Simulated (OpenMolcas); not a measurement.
## Multiconfigurational calculation, with input and output: Pr³⁺

Pr³⁺, among 8 point charges of −1.5 e at 2.86 Å, cube (Oh), whose field is part of the energies. Computed at this level: state-averaged SS-CASPT2, IPEA shift 0.25, imaginary shift 0.1 hartree, closed shells 5s 5p correlated, active space 2 electrons in the shell 4f, basis ANO-RCC-VTZP, DKH2 scalar Hamiltonian, spin-orbit coupling by RASSI with atomic mean-field integrals (OpenMolcas).

**The input**
```
&GATEWAY
Coord
1

Pr 0.0 0.0 0.0
Basis=ANO-RCC-VTZP
Group=XYZ
NoMove
AngMom=0.0 0.0 0.0
AMFI
XField
4 Angstrom 0
1.651222 1.651222 1.651222 -1.500000
1.651222 1.651222 -1.651222 -1.500000
1.651222 -1.651222 1.651222 -1.500000
1.651222 -1.651222 -1.651222 -1.500000
&SEWARD
&RASSCF
FileOrb=start.orb
Symmetry=1
Spin=3
nActEl=2 0 0
Inactive=15 12
Ras2=0 7
CIRoot=21 21 1
SDav=21
CIMx=300
Iter=120 100
PrWF=0.3
OrbListing=Nothing
MaxOrb=0
>>> COPY $Project.JobIph JOB001
&RASSCF
FileOrb=start.orb
Symmetry=1
Spin=1
nActEl=2 0 0
Inactive=15 12
Ras2=0 7
CIRoot=28 28 1
SDav=28
CIMx=300
Iter=120 100
PrWF=0.3
OrbListing=Nothing
MaxOrb=0
CIOnly
>>> COPY $Project.JobIph JOB002
&RASSI
NrOfJobIphs=2 21 27
1 2 3 4 5 6 7 8 9 10 11 12 13 14 15 16 17 18 19 20 21
1 2 3 4 5 6 7 8 9 10 11 12 13 14 15 16 17 18 19 20 21 22 23 24 25 26 27
IphNames
JOB001
JOB002
EJob
SpinOrbit
DIPRint=1.0
SOCoupling=1000.0
Subsets=2
Property=9
'ANGMOM' 1 'ANGMOM' 2 'ANGMOM' 3 'MLTPL  1' 1 'MLTPL  1' 2 'MLTPL  1' 3
'AMFI' 1 'AMFI' 2 'AMFI' 3
SOProperty=3
'ANGMOM' 1 'ANGMOM' 2 'ANGMOM' 3
>>> COPY JOB001 $Project.JobIph
&CASPT2
Multistate=21 1 2 3 4 5 6 7 8 9 10 11 12 13 14 15 16 17 18 19 20 21
NoMult
Frozen=14 9
IPEA=0.25
Imaginary=0.1
MaxIter=60
WThr=0.0 0.3 0.05
PrWF=0.5
NoMix
>>> COPY JOB002 $Project.JobIph
&CASPT2
Multistate=27 1 2 3 4 5 6 7 8 9 10 11 12 13 14 15 16 17 18 19 20 21 22
23 24 25 26 27
NoMult
Frozen=14 9
IPEA=0.25
Imaginary=0.1
MaxIter=60
WThr=0.0 0.3 0.05
PrWF=0.5
NoMix
```

The file start.orb holds starting orbitals from an earlier step. A driver script formed the levels outside the program, from RASSI's spin-orbit matrix and the CASPT2 energies (for multi-state variants, the effective Hamiltonian), averaged over the components of each term or state. The log and the time are those of the CASPT2 step.

Hardware: 1 thread of Arm Neoverse V1, 24 GiB of memory available, shared host.

Command:
```bash
OMP_NUM_THREADS=1 MOLCAS_MEM=2252 MOLCAS_PROJECT=a pymolcas a.inp > a.log  # once for each step of the input, in one work folder
```

**Log (extracts)**
```
--- CASPT2 ---
Orbital specifications:
      -----------------------

      Symmetry species                           1   2
                                                ag  au
      Frozen orbitals                           14   9
      Inactive orbitals                          1   3
      Active orbitals                            0   7
      Secondary orbitals                        36  34
      Deleted orbitals                           0   0
      Number of basis functions                 51  53
Type of calculation                        SS-CASPT2
      Fock operator                              state-specific
      IPEA shift                                 0.25
      Real shift                                 0.00
      Imaginary shift                            0.10
      The input orbitals will be transformed to quasi-canonical
Reference energy:       -9235.1480239650
      E2 (Non-variational):      -0.2499671723
      Shift correction:          -0.0002051323
      E2 (Variational):          -0.2501723046
      Total energy:           -9235.3981962696
      Residual norm:              0.0000005669
      Reference weight:           0.93908
      Contributions to the CASPT2 correlation energy
      Active & Virtual Only:         -0.0049729636
      One Inactive Excited:          -0.0692910992
      Two Inactive Excited:          -0.1757031096
Reference energy:       -9235.1480239650
      E2 (Non-variational):      -0.2499362443
      Shift correction:          -0.0002050476
      E2 (Variational):          -0.2501412919
      Total energy:           -9235.3981652569
      Residual norm:              0.0000006017
      Reference weight:           0.93910
      Contributions to the CASPT2 correlation energy
      Active & Virtual Only:         -0.0049737746
      One Inactive Excited:          -0.0692602741
      Two Inactive Excited:          -0.1757021957
::    CASPT2 Root  1     Total energy:  -9235.39819627
::    CASPT2 Root  2     Total energy:  -9235.39816526
::    CASPT2 Root  3     Total energy:  -9235.39820584
::    CASPT2 Root  4     Total energy:  -9235.39786281
::    CASPT2 Root  5     Total energy:  -9235.39784258
::    CASPT2 Root  6     Total energy:  -9235.39715247
::    CASPT2 Root  7     Total energy:  -9235.39715297
::    CASPT2 Root  8     Total energy:  -9235.39716469
::    CASPT2 Root  9     Total energy:  -9235.39740422
::    CASPT2 Root 10     Total energy:  -9235.39740441
::    CASPT2 Root 11     Total energy:  -9235.39740421
::    CASPT2 Root 12     Total energy:  -9235.37711415
::    CASPT2 Root 13     Total energy:  -9235.37663757
::    CASPT2 Root 14     Total energy:  -9235.37664069
::    CASPT2 Root 15     Total energy:  -9235.37662655
::    CASPT2 Root 16     Total energy:  -9235.37695572
::    CASPT2 Root 17     Total energy:  -9235.37696534
::    CASPT2 Root 18     Total energy:  -9235.37696027
::    CASPT2 Root 19     Total energy:  -9235.29389555
::    CASPT2 Root 20     Total energy:  -9235.29388344
::    CASPT2 Root 21     Total energy:  -9235.29386499
--- CASPT2 ---
Orbital specifications:
      -----------------------

      Symmetry species                           1   2
                                                ag  au
      Frozen orbitals                           14   9
      Inactive orbitals                          1   3
      Active orbitals                            0   7
      Secondary orbitals                        36  34
      Deleted orbitals                           0   0
      Number of basis functions                 51  53
Type of calculation                        SS-CASPT2
      Fock operator                              state-specific
      IPEA shift                                 0.25
      Real shift                                 0.00
      Imaginary shift                            0.10
      The input orbitals will be transformed to quasi-canonical
Reference energy:       -9235.1169859774
      E2 (Non-variational):      -0.2516031668
      Shift correction:          -0.0002739994
      E2 (Variational):          -0.2518771662
      Total energy:           -9235.3688631436
      Residual norm:              0.0000001203
      Reference weight:           0.93734
      Contributions to the CASPT2 correlation energy
      Active & Virtual Only:         -0.0085500652
      One Inactive Excited:          -0.0674137153
      Two Inactive Excited:          -0.1756393863
Reference energy:       -9235.1169859774
      E2 (Non-variational):      -0.2516088262
      Shift correction:          -0.0002745197
      E2 (Variational):          -0.2518833459
      Total energy:           -9235.3688693233
      Residual norm:              0.0000001226
      Reference weight:           0.93733
      Contributions to the CASPT2 correlation energy
      Active & Virtual Only:         -0.0085534395
      One Inactive Excited:          -0.0674156985
      Two Inactive Excited:          -0.1756396883
::    CASPT2 Root  1     Total energy:  -9235.36886314
::    CASPT2 Root  2     Total energy:  -9235.36886932
::    CASPT2 Root  3     Total energy:  -9235.36884072
::    CASPT2 Root  4     Total energy:  -9235.36822880
::    CASPT2 Root  5     Total energy:  -9235.36818006
::    CASPT2 Root  6     Total energy:  -9235.36889673
::    CASPT2 Root  7     Total energy:  -9235.36879523
::    CASPT2 Root  8     Total energy:  -9235.37071278
::    CASPT2 Root  9     Total energy:  -9235.36695324
::    CASPT2 Root 10     Total energy:  -9235.32020618
::    CASPT2 Root 11     Total energy:  -9235.32014705
::    CASPT2 Root 12     Total energy:  -9235.31968204
::    CASPT2 Root 13     Total energy:  -9235.31990573
::    CASPT2 Root 14     Total energy:  -9235.31984541
::    CASPT2 Root 15     Total energy:  -9235.29342716
::    CASPT2 Root 16     Total energy:  -9235.29342933
::    CASPT2 Root 17     Total energy:  -9235.29096993
::    CASPT2 Root 18     Total energy:  -9235.29096124
::    CASPT2 Root 19     Total energy:  -9235.29024335
::    CASPT2 Root 20     Total energy:  -9235.29495598
::    CASPT2 Root 21     Total energy:  -9235.29304352
::    CASPT2 Root 22     Total energy:  -9235.29303421
::    CASPT2 Root 23     Total energy:  -9235.29274996
::    CASPT2 Root 24     Total energy:  -9235.29290695
::    CASPT2 Root 25     Total energy:  -9235.29289054
::    CASPT2 Root 26     Total energy:  -9235.29334106
::    CASPT2 Root 27     Total energy:  -9235.29284678
```

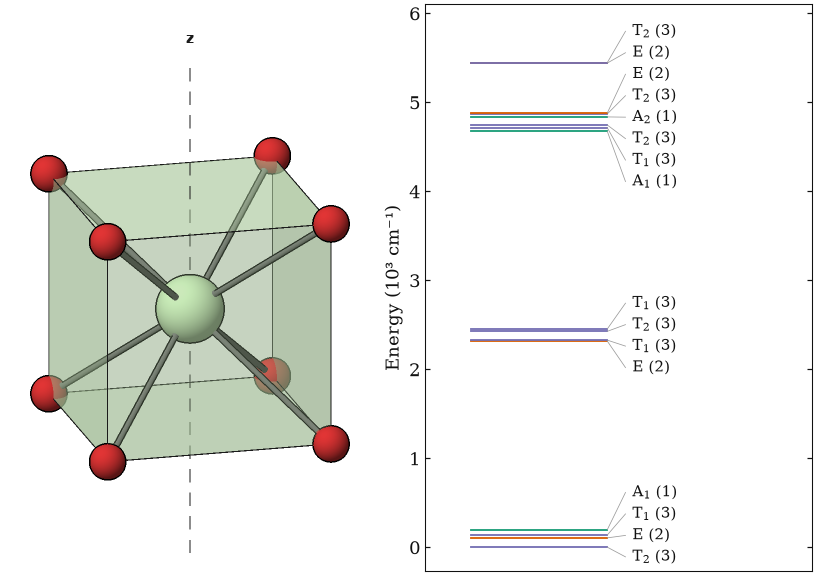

**Figure 1.** Pr³⁺ (4f²) among 8 point charges of −1.5 e at 2.86 Å, arranged as: cube (Oh), with its levels. Labels give the representation in O, Td, D4 or D3 as the site allows (double group for half-integer spin) where it could be assigned and, in brackets, the degeneracy; spin-free states, where drawn, share the zero of the spin-orbit levels. The ground level is T₂, 3-fold degenerate, 97 % from states of spin multiplicity 3 (of the 28 states of multiplicity 1, 27 enter the spin-orbit step), effective J = 4.00, with |mJ| = 3 the largest share (58 %). The next level lies at 105 cm⁻¹ (E). The lowest J multiplet spreads over 197 cm⁻¹.

**Summary**

```
                                 quantity                                                     value
                                  outcome  converged; degenerate states are split by up to 421 cm⁻¹
      energy of the lowest spin-free term                                       −9235.39819 hartree
    energy of the lowest spin-orbit level                                       −9235.41037 hartree
                CASPT2 correlation energy                                           −0.2502 hartree
largest spread among components of a term                                                420.9 cm⁻¹
                  lowest reference weight                                                     0.922
                                wall time                                                      30 s
```

**Notes**

The components of ¹T1, which symmetry makes degenerate, are split by 421 cm⁻¹ in CASPT2, and those of 3 more by over 50 cm⁻¹. This is an artefact; the levels of such states rest on averages and are uncertain by about as much. To bear in mind: point charges have no covalency.
